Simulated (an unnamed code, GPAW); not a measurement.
## Energy-loss spectra of Ga2SeO (model structure) at finite momentum

What would EELS show for Ga2SeO (model structure) at finite q? The structure is a model built here, which may or may not match a known phase. The cell is first relaxed with the unnamed code.

Method: DFT, PBE, plane-wave PAW (GPAW data sets), scalar-relativistic, RPA, finite momentum transfer, in GPAW 26.7.0.

**1. Set-up**

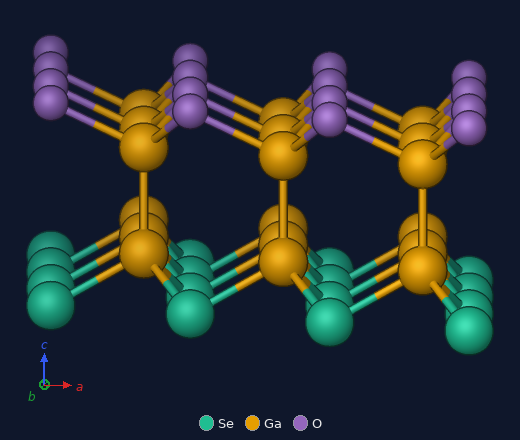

The cell as given, nearly edge on (selenium teal, gallium orange, oxygen purple). 3×3×1 cells are drawn. Bonds to atoms that aren't drawn are left out. Some periodic images of atoms are drawn too.

The cell holds 4 atoms: 1 Se, 2 Ga and 1 O. Cell: a = 3.448 Å, b = 3.448 Å, c = 32.521 Å, α = 90.0°, β = 90.0°, γ = 120.0°. All S replaced by O in a single layer of Ga2SeS. Vacuum lies along c. The height across the vacuum is the one that the program set for its solve, not the one typed.

**2. Relaxation**

The structure was built or cut out here, so it is relaxed before any spectrum is computed.

This step: DFT, PBE, plane-wave PAW, default files, scalar-relativistic, relaxation (unnamed code).

input.yaml reads:

```yaml
crystal:
  lattice:
    - [3.4482511101, 2.9e-09, 0.0]
    - [-1.7241255575, 2.9862730585, 0.0]
    - [0.0, 0.0, 20.71316188]
  atoms:
    - { symbol: Se, position: [0.0, 0.0, 0.39474257] }
    - { symbol: Ga, position: [0.6666666667, 0.3333333333, 0.55916283] }
    - { symbol: Ga, position: [0.6666666667, 0.3333333333, 0.44870689] }
    - { symbol: O, position: [0.0, 0.0, 0.60525743] }
  periodic: [true, true, false]
kpoints:
  mp_grid: { grid: [8, 8, 1] }
scf:
  occupations: { method: fermi_dirac, width: 0.05 }
hamiltonian:
  xc: pbe
output:
  forces: true
  stress: true
  write_density: true
  write_potential: true
  elf: true
  volumetric_format: npy
relax:
  f_tol: 0.02
  max_steps: 50
  cell: {}
```

The run is started by

```
$ dft run input.yaml --threads 1 --pin off --max-ram 4096MiB --backend cpu --events-out ev --progress --plain --runs-dir out
```

Numbers of over 12 decimals in the logs are rounded to 6 here.

The program printed:

```text
[...]
cell:  # Å, volume = 337.7101 Å³
    - [3.462787, 2.8765830230139804e-9, 0]
    - [-1.731393, 2.998861, 0]
    - [0, 0, 32.520857]
  atoms:
    - { symbol: Se, position: [2.312964634590123e-17, -1.2993890019905893e-17, 0.246839] }
    - { symbol: Ga, position: [0.666667, 0.333333, 0.364141] }
    - { symbol: Ga, position: [0.666667, 0.333333, 0.287658] }
    - { symbol: O, position: [2.312964634566432e-17, -1.2499912074869272e-17, 0.380213] }
[key lines of the parts left out:]
SCF converged after 9 iterations
Free energy (F): -13603.293144 eV
Fermi energy:    -4.781695 eV
P = ½ c Tr σ = 0.0342 N/m
```

The job ended after 45 s (1 thread of Arm Neoverse V2, shared host; peak memory 0.51 GiB).

With the open boundary the program solves in a cell lengthened to 32.5 Å along the normal; volumes below are of that cell.

Step by step:

| step | energy less that of the first step (eV) | largest force component (eV/Å) | volume (Å³) |
| --- | --- | --- | --- |
| 1 | 0.0000 | 4.4941 | 334.88 |
| 2 | -0.9689 | 0.8674 | 340.97 |
| 3 | -1.0079 | 0.1739 | 337.05 |
| 4 | -1.0095 | 0.0294 | 337.45 |
| 5 | -1.0095 | 0.0017 | 337.71 |
| 6* | -1.0103 | 0.0017 | 337.71 |

Relaxation steps marked * repeat the geometry before them on a plane-wave basis chosen anew for their cell, so energy and pressure can jump there.

Forces are held to the 6 operations that the run works with; a distortion that breaks them can't arise in this run.

| cell as run | before | after | change |
| --- | --- | --- | --- |
| a (Å) | 3.448 | 3.463 | +0.4 % |
| b (Å) | 3.448 | 3.463 | +0.4 % |

The atoms that moved most (Å, along periodic axes as changes of fractional coordinates times the final cell, across vacuum about the mean position):

| atom | dx | dy | dz | length |
| --- | --- | --- | --- | --- |
| Ga2 | 0.000 | 0.000 | 0.260 | 0.260 |
| O4 | 0.000 | 0.000 | -0.172 | 0.172 |
| Se1 | 0.000 | 0.000 | -0.149 | 0.149 |
| Ga3 | 0.000 | 0.000 | 0.061 | 0.061 |

The relaxed structure:

```
Se Ga O
1.0
     3.46279    0.00000    0.00000
    -1.73139    2.99886    0.00000
     0.00000    0.00000   32.52086
Se Ga O
1 2 1
Direct
  0.00000 0.00000 0.24684
  0.66667 0.33333 0.36414
  0.66667 0.33333 0.28766
  0.00000 0.00000 0.38021
```

The relaxation ends with a largest force component of 0.0017 eV/Å.

**3. Ground state**

The self-consistent density comes first; it also tells whether there is a gap, which decides the occupations and the need for a Drude term.

This step: DFT, PBE, plane-wave PAW (GPAW data sets), scalar-relativistic, ground state (GPAW 26.7.0).

The cell differs from the one that the last finished run ended in (c 32.521 → 20.713 Å).

gs.py reads:

```python
from ase import Atoms
from ase.dft.bandgap import bandgap
from gpaw import GPAW, PW, FermiDirac

atoms = Atoms(['Se', 'Ga', 'Ga', 'O'],
              cell=[[3.462786737600, 0.000000002893, 0.000000000000],
                    [-1.731393371306, 2.998861281203, 0.000000000000],
                    [0.000000000000, 0.000000000000, 20.713161880000]],
              scaled_positions=[[0.000000000000, 1.000000000000, 0.395298104600],
                                [0.666666666667, 0.333333333333, 0.579468193600],
                                [0.666666666667, 0.333333333333, 0.459385556700],
                                [0.000000000000, 1.000000000000, 0.604701895400]],
              pbc=[True, True, False])
atoms.calc = GPAW(mode=PW(400), xc='PBE', kpts={'size': (7, 7, 1), 'gamma': True},
                  occupations=FermiDirac(0.05), maxiter=150, txt='gs.txt')
print('energy (eV)', atoms.get_potential_energy())
print('Fermi level (eV)', atoms.calc.get_fermi_level())
print('valence electrons', atoms.calc.get_number_of_electrons())
print('gap (eV)', bandgap(atoms.calc, output=None)[0])
print('direct gap (eV)', bandgap(atoms.calc, direct=True, output=None)[0])
atoms.calc.write('gs.gpw')
```

The run is started by

```
$ OMP_NUM_THREADS=1 python gs.py
```

The program printed:

```text
__  _  _
 | _ |_)|_||  |
 |__||  | ||/\| - 26.7.0

Versions:
  Python: 3.12.14
  ASE:    3.29.0
  Numpy:  2.5.5
  Scipy:  1.18.1
  Libxc:  7.0.0

Input parameters:
  mode=PW(ecut=400.0),
  kpts=MonkhorstPack(size=(7, 7, 1), gamma=True),
  maxiter=150,
  occupations=Occupations(name='fermi-dirac', width=0.05, fixmagmom=False),
  xc=XC(name='PBE')

Diagonalizing LCAO Hamiltonian
Converting LCAO to pw mode

        O

[...]
|          2 |        -8.603 |     2.000 |
[...]
|         13 |         3.801 |     0.000 |
|         14 |         4.353 |     0.000 |

Gap: 0.384 eV
Transition (v -> c):
  (s=0, k=0, n=8, [0.00, 0.00, 0.00]) -> (s=0, k=0, n=9, [0.00, 0.00, 0.00])
No difference between direct/indirect transitions
vacuum-level: 3.478  # V

--- standard output ---
energy (eV) -15.929888
Fermi level (eV) -1.348936
valence electrons 18.0
gap (eV) 0.383947
direct gap (eV) 0.383947
[key lines of the parts left out:]
Converged in 11 steps
Free energy:     -15.930183
dipole moment: (-7.809461, -21.565744, 0.003185)  # |e|*Ang
```

Numbers from this step:

- energy: -15.93 eV
- Fermi energy: -1.349 eV
- gap on the k-mesh: 0.3839 eV
- direct gap on the mesh: 0.3839 eV
- electrons: 18

There is a gap, 0.38 eV on this mesh (points off the mesh can give less).

**4. Bands for the response**

At the fixed density, many empty bands are solved on the mesh of the response, since the spectrum sums over them.

This step: DFT, PBE, plane-wave PAW (GPAW data sets), scalar-relativistic, bands at fixed density (GPAW 26.7.0).

nscf.py reads:

```python
from ase.dft.bandgap import bandgap
from gpaw import GPAW, FermiDirac

calc = GPAW('gs.gpw').fixed_density(kpts={'size': (24, 24, 1), 'gamma': True}, nbands=56, convergence={'bands': 50},
                                    occupations=FermiDirac(0.001), txt='nscf.txt')
print('gap (eV)', bandgap(calc, output=None)[0])
print('direct gap (eV)', bandgap(calc, direct=True, output=None)[0])
print('top band over the Fermi level (eV)', min(calc.get_eigenvalues(kpt=k)[49] for k in range(len(calc.get_ibz_k_points()))) - calc.get_fermi_level())
calc.write('full.gpw', mode='all')
```

The run is started by

```
$ OMP_NUM_THREADS=1 python nscf.py
```

The program printed:

```text
Diagonalizing LCAO Hamiltonian
Converting LCAO to pw mode
convergence criteria:
- Maximum integral of absolute [eigenst]ate change: 4e-08 eV^2 / valence electron
maximum number of iterations: 150

SCF iterations
|iter     |      energy | eigst |  dens |
|iter:   1||             | +3.59 |       |
|iter:   2||             | +2.22 |       |
|iter:   3||             | +1.18 |       |
[...]
|iter:  15||             | -6.91 |       |
|iter:  16||             | -7.19 |       |
|iter:  17||             | -7.48c|       |
SCF steps: 17
  __  _  _
 | _ |_)|_||  |
 |__||  | ||/\| - 26.7.0

Versions:
  Python: 3.12.14
  ASE:    3.29.0
  Numpy:  2.5.5
  Scipy:  1.18.1
  Libxc:  7.0.0

Input parameters:
  mode=PW(ecut=400.0),
  convergence={'bands': 50},
  gpts=array([16, 16, 96]),
  kpts=MonkhorstPack(size=(24, 24, 1), gamma=True),
  maxiter=150,
  nbands=56,
  occupations=Occupations(name='fermi-dirac', width=0.001, fixmagmom=False),
  parallel={},
  xc=XC(name='PBE')

--- standard output ---
gap (eV) 0.383947
direct gap (eV) 0.383947
top band over the Fermi level (eV) 18.993489
```

**5. Loss at finite momentum**

The inverse dielectric function at finite momentum is what electrons and inelastic X-rays measure.

This step: DFT, PBE, plane-wave PAW (GPAW data sets), scalar-relativistic, RPA, finite momentum transfer (GPAW 26.7.0).

eels.py reads:

```python
import numpy as np
from gpaw.response.df import DielectricFunction

df = DielectricFunction('full.gpw', frequencies={'type': 'nonlinear', 'domega0': 0.03, 'omega2': 8},
                        ecut=50,
                        eta=0.05,
                        nbands=50,
                        truncation='2D',
                        txt='df.txt')
for i, q_c in enumerate([[0.0833333333, 0.0833333333, 0.0000000000], [0.2500000000, 0.2500000000, 0.0000000000], [0.5000000000, 0.5000000000, 0.0000000000]]):
    df.get_eels_spectrum(xc='RPA', q_c=np.array(q_c), filename=f'eels_{i}.csv')
```

The run is started by

```
$ OMP_NUM_THREADS=1 python eels.py
```

The program printed:

```text
Using integrator: PointIntegrator
NonLinearFrequencyDescriptor(from 0.000 to 40.525 eV, 437 points)
Nonperiodic BCs:  [False False  True]
Using integrator: PointIntegrator
NonLinearFrequencyDescriptor(from 0.000 to 40.525 eV, 437 points)
Nonperiodic BCs:  [False False  True]

Calculating chi0 body with:
    Ground state adapter containing:
    Number of spins: 1
    Number of kpoints: 576
    Number of irreducible kpoints: 61
    Number of completely occupied states: 9
    Number of partially occupied states: 9

    Linear response parametrization:
    q_c: [0.0833333333, 0.0833333333, 0.0]
    Number of frequency points: 437
    Planewave cutoff: 50.0
    Number of bands: 50
    Number of planewaves: 164
    Broadening (eta): 0.05

Integrating chi0 body.

Symmetries of q_c:
    Direct symmetries (Uq -> q): 1
    Indirect symmetries (TUq -> q): 1
In total 2 allowed symmetries.

300 groups of equivalent kpoints. 47.916667% reduction.

Integral kind: spectral function
```

Read-outs, printed or worked out from the files:

```
centre of weight of the strongest loss peak in the window : 14.66 eV
```

The loss function −Im 1/ε(q,E) has structure finer than the step of the table below, so its rows give means over 2 eV, whole bins alone (the curve runs from 0 to 19.0 eV). Peaks (eV: height): q = 0.30 Å⁻¹ 14.2: 1.05; q = 0.91 Å⁻¹ 15.0: 0.320, 18.0: 0.393; q = 1.81 Å⁻¹ 13.6: 0.157, 15.7: 0.187, 17.6: 0.175.

The momentum lies along (0.50, 0.87, 0.00); shown as far as the bands summed reach, 19 eV; for a sheet the height is as the program scales it. The loss function −Im 1/ε(q,E) by energy loss; means over each step:

| energy loss (eV) | q = 0.30 Å⁻¹ | q = 0.91 Å⁻¹ | q = 1.81 Å⁻¹ |
| --- | --- | --- | --- |
| 2 | 0.0233 | 0.00969 | 0.00111 |
| 4 | 0.0680 | 0.0312 | 0.0106 |
| 6 | 0.135 | 0.0568 | 0.0305 |
| 8 | 0.259 | 0.107 | 0.0461 |
| 10 | 0.445 | 0.166 | 0.0645 |
| 12 | 0.604 | 0.196 | 0.0810 |
| 14 | 0.917 | 0.260 | 0.131 |
| 16 | 0.803 | 0.316 | 0.150 |

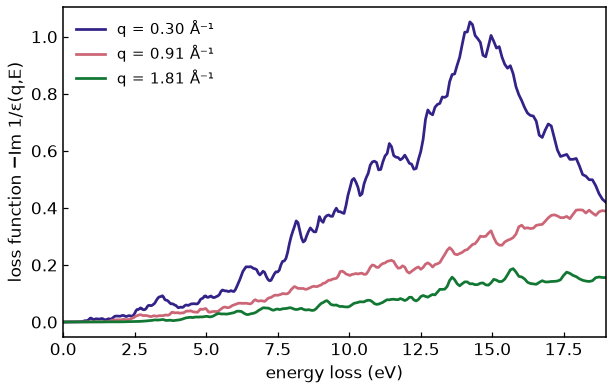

Loss function −Im 1/ε(q,E) against energy loss.

**6. Results**

| Item | Value |
| --- | --- |
| centre of weight of the strongest loss peak in the window (loss at finite momentum, q = 0.30 per Å) | 14.7 eV |

**Reading.** At q = 0.30 Å⁻¹ the loss function has distinct maxima near 10.2 eV, 11.4 eV, 14.2 eV and 15.0 eV. Heights and fine structure depend on the k-mesh and the broadening typed. The window ends at 19 eV, and stronger loss can lie above it. Excitons are missing, and the PBE gap shifts the onset of loss.

[Machine, clock and banner lines and Python warnings are left out of the logs.]

[Logs are printed without paths, hosts, clocks, repeated set-up lines and the standing remarks that a program may print on its own settings, such as how far it seeks lower states.]

[Hosts, paths, dates, database ids (printed as entryN), source tags and the programs' standing remarks are cut or masked in the printed files.]
